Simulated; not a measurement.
RbGdS$_{2}$: single-point calculation

System: RbGdS$_{2}$ (R-3m, 4 atoms in the cell).
Method: DFT, LDA, PAW with the program's default frozen-core files, scalar-relativistic, spin-polarised.

The structure derives from an entry of the Crystallography Open Database. It belongs to a series of runs on one base structure; here: collinear moments, PAW files. Figures and captions count atoms from 1; the log counts them from 0 in places.

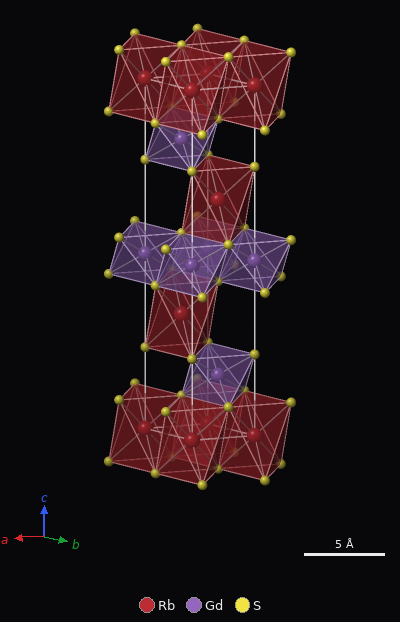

**Figure 1.** The structure (polyhedral view of the cell 3 times as large as that of the calculation, set on its symmetry axes, seen at an oblique angle; polyhedra are completed across the faces of the cell). An atom can appear more than once, as a periodic image.

Input file:
```yaml
crystal:
  lattice:
    - [2.055, 1.1864548032, 7.6333333333]
    - [-2.055, 1.1864548032, 7.6333333333]
    - [0.0, -2.3729096064, 7.6333333333]
  atoms:
    - { symbol: Rb, position: [0.0, 0.0, 0.0] }
    - { symbol: Gd, position: [0.5, 0.5, 0.5], spin: 7.0 }
    - { symbol: S, position: [0.232, 0.232, 0.232] }
    - { symbol: S, position: [0.768, 0.768, 0.768] }
magnetization:
  spin_polarized: true
kpoints:
  mp_grid: { grid: [7, 7, 7] }
scf:
  occupations: { method: fermi_dirac, width: 0.1 }
hamiltonian:
  xc: lda
  pseudopotentials: { kind: paw }
output:
  forces: true
  stress: true
  eigenvalues: true
```

Machine: 2 threads of Arm Neoverse N1, 24 GiB of memory available, shared host.

Command:
```bash
dft run input.yaml --threads 2 --pin off --max-ram 4096MiB --backend cpu --events-out ev --progress --plain --runs-dir out
```

Output:
```
basis.fft_grid_basis auto: the FFT boxes are laid along the combinations [[1, 0, -1], [0, 1, -1], [0, 0, 1]] of the cell's own vectors, 4.110, 4.110 and 7.994 Å long. The dense box has 30×30×54 points. Along the cell's own vectors, as sized, it would have 54×54×54, 3.24 times as many. Of the 12 symmetry operations that the crystal satisfies within crystal.symmetry.tolerance (time reversal apart; of a slab, those that keep its plane) the dense box along the cell's own vectors carries 12, and the one as laid loses 8 of those. basis.fft_grid_basis: typed keeps the cell's own vectors: state it where this run's energies or levels are differenced outside the engine with another run's, or held beside a run that keeps those vectors.
Engine: dft, aarch64-unknown-linux-gnu
Pseudopotentials: kind: paw
Pseudopotential: Rb, paw, valence charge 9, recommended cutoff 420 eV (normal), Rb.paw
Pseudopotential: Gd, paw, valence charge 18, recommended cutoff 420 eV (normal), Gd.paw
Pseudopotential: S, paw, valence charge 6, recommended cutoff 420 eV (normal), S.paw
Functional definition: SPW92
  exchange = slater_x
  correlation = pw_c
Crystal: 4 atoms, lattice volume = 111.668 Å³
Basis set: ecut = 420 eV, 2197 PW (Γ), FFT grids on a1−a3, a2−a3, a3
Bands: 28, of which v1, the nominal top of the filled ones, is band 20 counted from 1 (19 counted from 0)
Symmetry: 12 space group operations
Space group: R-3m (ITA 166), of the structure as read, at distance tolerance 4.8e-5 Å
Magnetic group: BNS 166.97 (UNI 1327), of the structure as read, at distance tolerance 4.8e-5 Å
k-points: 44 of 343
Non-local potential: Rb, projectors of the file, l = 0: 3, l = 1: 2, l = 2: 2
Non-local potential: Gd, projectors of the file, l = 0: 3, l = 1: 2, l = 2: 2, l = 3: 3
Non-local potential: S, projectors of the file, l = 0: 2, l = 1: 2, l = 2: 2
PAW form: soft (Blöchl's): semilocal exchange-correlation on the pseudo side does not see the compensation charge
PAW frozen core: Rb, regenerated for the run's functional, and the local potential with it (the file was generated under x = pbe(κ = 0.804, μ = 0.2195149727645171), c = pbe(β = 0.06672455060314922))
PAW frozen core: Gd, regenerated for the run's functional, and the local potential with it (the file was generated under x = pbe(κ = 0.804, μ = 0.2195149727645171), c = pbe(β = 0.06672455060314922))
PAW frozen core: S, regenerated for the run's functional, and the local potential with it (the file was generated under x = pbe(κ = 0.804, μ = 0.2195149727645171), c = pbe(β = 0.06672455060314922))
PAW one-centre angular grid: Rb, 110 points (default); XC on 64 Gauss nodes
PAW one-centre angular grid: Gd, 590 points (default); XC on 64 Gauss nodes
PAW one-centre angular grid: S, 110 points (default); XC on 64 Gauss nodes
Initial density: superposition of atomic densities (chi_scale 0.1, normalization cell, long waves kept (reshape's long-wave potential 0.08 eV rms))
Starting moments: Σ|m| = 7 μB on 1 of 4 sites
Initial wavefunctions: pseudopotential atomic-orbital guess
Functional: x = slater, c = lda
iter 1 solved again at ethr=2.52e-3 eV; its pass at ethr=3.10e-3 eV (dr2=9.85e-1 eV) is discarded
SCF iter   1: F=—  HF=-14044.375526 eV  |F-HF|=—  |Δ(HF+E_count)|=         —  Δρ=2.01e-2 (↑2.01e-2 ↓1.41e-2)  dr2=9.88e-1  dr2_m=1.35e-1  M=6.960 μB ∫|m|=6.960 μB  β_m=0.30  ethr=2.52e-3  ⟨swp⟩=1.0  Hψ=13893  notcnv=0
Mixer restart at iter 1: flushing history
preconditioner: auto → Resta (q_TF=auto, 2.290 Å⁻¹)  ε∞=5.4  [insulator: Δε(μ)=0.532 eV  Ē_g=9.521 eV  σ=0.100 eV  W_gap=0.60  n_scr=28 (ndim 8)  ℏωp=19.9 eV  f_vac=0.000  D(μ)=0.37/eV (n_scr^D=0)  ε∞_Penn≈5.4]
spin=Collinear: Resta preconditioning applied to the charge; magnetization (m = ρ↑ − ρ↓) channel mixes plain (no charge-response kernel on spin).
SCF iter   2: F=—  HF=-14044.142531 eV  |F-HF|=—  |Δ(HF+E_count)|=   2.33e-1  Δρ=1.27e-2 (↑1.19e-2 ↓1.27e-2)  dr2=3.37e-1  dr2_m=8.58e-2  M=6.986 μB ∫|m|=6.986 μB  β_m=0.49  ethr=2.52e-3  ⟨swp⟩=3.5  Hψ=4034  notcnv=0
SCF iter   3: F=—  HF=-14044.180925 eV  |F-HF|=—  |Δ(HF+E_count)|=   3.84e-2  Δρ=6.84e-3 (↑5.59e-3 ↓6.84e-3)  dr2=5.98e-2  dr2_m=2.78e-2  M=6.996 μB ∫|m|=6.996 μB  β_m=0.64  ethr=8.64e-4  ⟨swp⟩=2.5  Hψ=4709  notcnv=0  defer=15
SCF iter   4: F=—  HF=-14044.257949 eV  |F-HF|=—  |Δ(HF+E_count)|=   7.70e-2  Δρ=2.87e-3 (↑1.27e-3 ↓2.87e-3)  dr2=2.05e-2  dr2_m=1.07e-3  M=7.000 μB ∫|m|=7.014 μB  β_m=0.75  ethr=1.53e-4  ⟨swp⟩=2.5  Hψ=4699  notcnv=0  defer=15
SCF iter   5: F=—  HF=-14044.265765 eV  |F-HF|=—  |Δ(HF+E_count)|=   7.82e-3  Δρ=9.03e-4 (↑2.36e-4 ↓9.03e-4)  dr2=1.61e-3  dr2_m=2.16e-4  M=7.000 μB ∫|m|=7.025 μB  β_m=0.84  ethr=5.27e-5  ⟨swp⟩=2.1  Hψ=4550  notcnv=0  defer=15
SCF iter   6: F=—  HF=-14044.266312 eV  |F-HF|=—  |Δ(HF+E_count)|=   5.46e-4  Δρ=1.15e-4 (↑1.15e-4 ↓9.31e-5)  dr2=4.65e-5  dr2_m=2.41e-6  M=7.000 μB ∫|m|=7.030 μB  β_m=0.92  ethr=4.14e-6  ⟨swp⟩=2.2  Hψ=4634  notcnv=0  defer=1
SCF iter   7: F=—  HF=-14044.266322 eV  |F-HF|=—  |Δ(HF+E_count)|=   1.07e-5  Δρ=2.47e-5 (↑2.19e-5 ↓2.47e-5)  dr2=2.38e-6  dr2_m=7.53e-8  M=7.000 μB ∫|m|=7.030 μB  β_m=0.95  ethr=1.19e-7  ⟨swp⟩=2.0  Hψ=4190  notcnv=0  defer=1
SCF iter   8: F=—  HF=-14044.266322 eV  |F-HF|=—  |Δ(HF+E_count)|=   8.57e-8  Δρ=6.53e-6 (↑5.14e-6 ↓6.53e-6)  dr2=2.03e-7  dr2_m=6.65e-9  M=7.000 μB ∫|m|=7.030 μB  β_m=0.97  ethr=6.10e-9  ⟨swp⟩=2.0  Hψ=3317  notcnv=0  defer=1
SCF iter   9: F=—  HF=-14044.266322 eV  |F-HF|=—  |Δ(HF+E_count)|=   1.39e-7  Δρ=1.51e-6 (↑1.51e-6 ↓1.43e-6)  dr2=2.28e-8  dr2_m=1.21e-10  M=7.000 μB ∫|m|=7.030 μB  β_m=0.99  ethr=5.20e-10  ⟨swp⟩=2.2  Hψ=4024  notcnv=0  defer=1
SCF iter  10: F=-14044.266322 eV  HF=-14044.266322 eV  |F-HF|=1.96e-9  |Δ(HF+E_count)|=   4.11e-9  Δρ=1.48e-6 (↑3.39e-7 ↓1.48e-6)  dr2=3.57e-9  dr2_m=4.94e-10  M=7.000 μB ∫|m|=7.030 μB  ethr=5.84e-11  ⟨swp⟩=4.1  Hψ=9008  notcnv=0
SCF 1 converged in 10 iterations: F = -14044.266322 eV  dr2 = 3.57e-9
  greatest PAW one-centre occupation: 0.997 electrons in one spin orbital (limit 2), on the Gd atom at site 1 (counted from 0), in its partial waves of l = 0
```

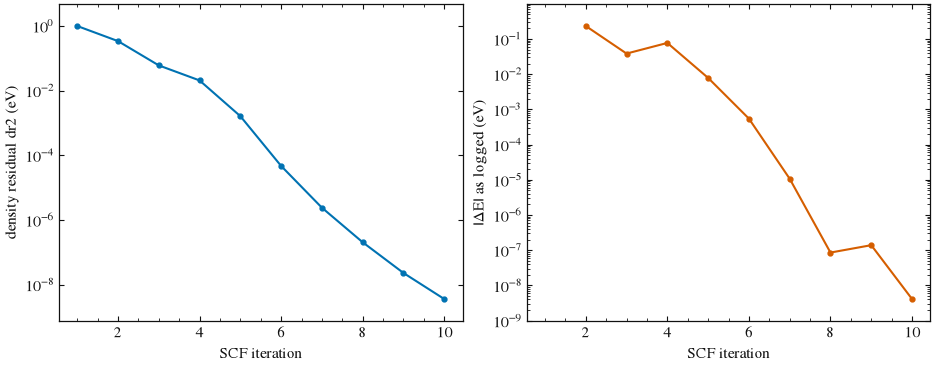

**Figure 2.** Convergence of the self-consistent field: density residual dr2 and size of the energy change against the SCF iteration. The residual falls at every step.

```
SCF converged after 10 iterations
Magnetization: 6.9997 μB (22.9999 up, 16.0001 down)
Absolute magnetization: 7.0301 μB (∫|ρ↑−ρ↓|, with the PAW one-centre terms)
Spin contamination: 0.0097 ħ² per cell (⟨S²⟩ above its minimum at these occupations)
Per-site moments (μB) at R_I (Å): [(0.0006908142497443766, 1.3690759384633737), (6.887241812954348, 1.1571426406926002), (-0.0016006281764131798, 1.1571426406926002), (-0.001600628176412932, 1.1571426406926002)]
Free energy (F): -14044.266322 eV
Harris-Foulkes:  -14044.266322 eV  (|F-HF|=1.96e-9)
Internal energy: -14044.266021 eV  (E = F + TS)
E sigma→0 (E₀):  -14044.266172 eV
Entropy (-TS):   -0.000302 eV (-0.075 meV/atom)
Fermi energy:    6.798209 eV
--- Per-component energies (eV) ---
  E_band       = -159.264190
  E_kinetic    = 809.841931
  E_local      = -3668.953034  (includes V_loc(G=0)·N_el)
  E_nonlocal   = 533.299830
  E_hartree    = 1446.616866
  E_xc         = -553.917646
  E_vxc        = -565.644660  (∫ρ·V_xc dr)
  E_paw        = -9908.062561  (= ΣΔE_a)
  E_vpaw       = -161.038494  (= ΣTr[D̂ρ^β])
  E_aug_tail   = 0.000002  (compensation charges beyond the density's cutoff)
  E_ewald      = -2704.948094
  E_core_change = 1.856687  (= ΣΔE_core)
  E_smearing   = -0.000302  (= −TS)
  E_closure    = 0.000000  (closes the sum)
  Σ components = -14044.266322   (vs F -14044.266322, Δ=0.00e0)
--- Forces (eV/Å), atoms counted from 1 ---
  atom   1  Rb    -0.00000000     0.00000000     0.00000000
  atom   2  Gd     0.00000000    -0.00000000    -0.00000000
  atom   3  S      0.00000000    -0.00000000    -0.32178593
  atom   4  S      0.00000000     0.00000000     0.32178593
  max |Σ_I F_I| component: 9.20e-31 eV/Å
--- Stress (GPa, compression-positive) ---
       -3.554034       0.000000       0.000000
        0.000000      -3.554034       0.000000
        0.000000       0.000000      -3.662233
  P = ⅓ Tr σ = -3.5901 GPa (-35.901 kbar)
--- Band table (eV; the first three rows and the last of 88) ---
  k-point 0 ↑: bands = ["-37.5880", "-19.6088", "-15.1018", "-14.9409", "-14.9409", "-5.1040", "-4.8298", "-3.5511", "-3.5511", "-3.1475", "2.8186", "2.8186", "2.8507", "2.8678", "2.8969", "2.8969", "2.9462", "3.2269", "4.4210", "4.4210", "5.9952", "6.2290", "6.2290", "9.1949", "9.3152", "9.3152", "9.5361", "11.4130"]
  k-point 1 ↑: bands = ["-37.5865", "-19.6005", "-15.0919", "-14.9829", "-14.9494", "-5.0135", "-4.7871", "-3.6222", "-3.5755", "-3.2274", "2.8150", "2.8283", "2.8585", "2.8704", "2.8728", "2.8956", "2.9295", "3.4849", "4.3068", "4.5132", "5.4412", "5.9779", "5.9849", "9.1427", "9.5795", "9.7189", "10.1669", "11.0862"]
  k-point 2 ↑: bands = ["-37.5831", "-19.5819", "-15.0806", "-15.0640", "-14.9683", "-4.8609", "-4.6768", "-3.7303", "-3.6294", "-3.3880", "2.8232", "2.8402", "2.8475", "2.8762", "2.8933", "2.8940", "2.9040", "3.7906", "4.1180", "4.5971", "4.6651", "5.6188", "5.7498", "8.7901", "10.3452", "10.4449", "10.5919", "11.5409"]
  k-point 43 ↓: bands = ["-34.6913", "-19.6004", "-12.9971", "-12.8508", "-12.8009", "-5.1808", "-4.3971", "-3.5769", "-3.5745", "-3.3697", "3.8666", "4.1803", "4.6725", "5.3491", "5.4358", "5.6769", "7.7756", "7.8567", "7.8574", "7.9381", "8.0386", "8.0842", "8.1232", "9.5208", "10.3818", "10.4125", "10.6880", "11.5694"]
```

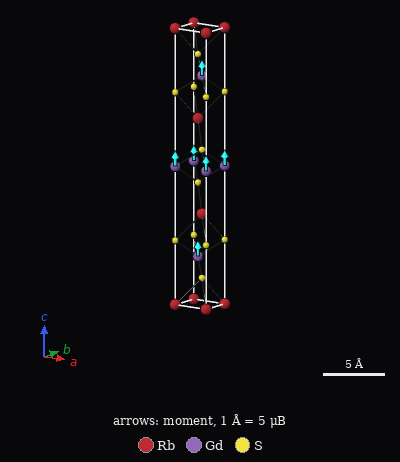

**Figure 3.** Magnetic moments of the sites as teal arrows (ball-and-stick view of the cell 3 times as large as that of the calculation, set on its symmetry axes, seen slightly off an axis); small moments hardly show. The run is collinear, so the axis drawn is arbitrary. Site moments: Gd2 (6.89 μB). They are counted near the atoms and needn't add up to the moment of the cell. Atoms are counted from 1 in the order of the input.

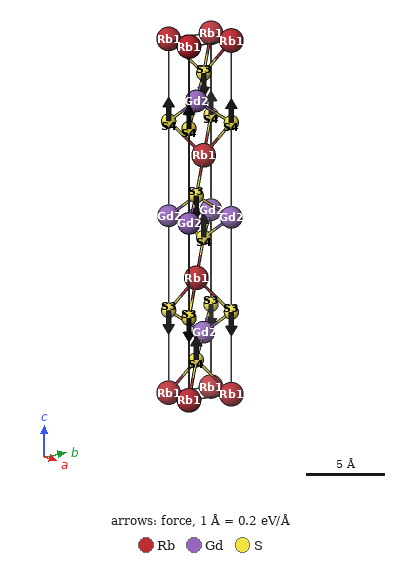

**Figure 4.** Forces on the atoms as black arrows (ball-and-stick view of the cell 3 times as large as that of the calculation, set on its symmetry axes, seen slightly off an axis; atoms are numbered from 1 in the order of the input). The largest act on S3, S4 (0.32 eV/Å). The geometry is not a stationary point of this energy.

Key numbers:

```json
{"quantity": "outcome", "value": "converged"}
{"quantity": "space group (tolerance 0.01 Å)", "value": "R-3m (166)"}
{"quantity": "electrons treated", "value": "39"}
{"quantity": "free energy", "value": "−14044.2663 eV"}
{"quantity": "Fermi energy", "value": "6.798 eV"}
{"quantity": "net moment of the cell", "value": "7.00 μB"}
{"quantity": "integrated absolute moment", "value": "7.03 μB"}
{"quantity": "pressure", "value": "−3.59 GPa"}
{"quantity": "largest force (length of the vector)", "value": "0.322 eV/Å"}
{"quantity": "wall time", "value": "19 s (CPU time 37 s)"}
{"quantity": "peak memory", "value": "0.54 GiB"}
```
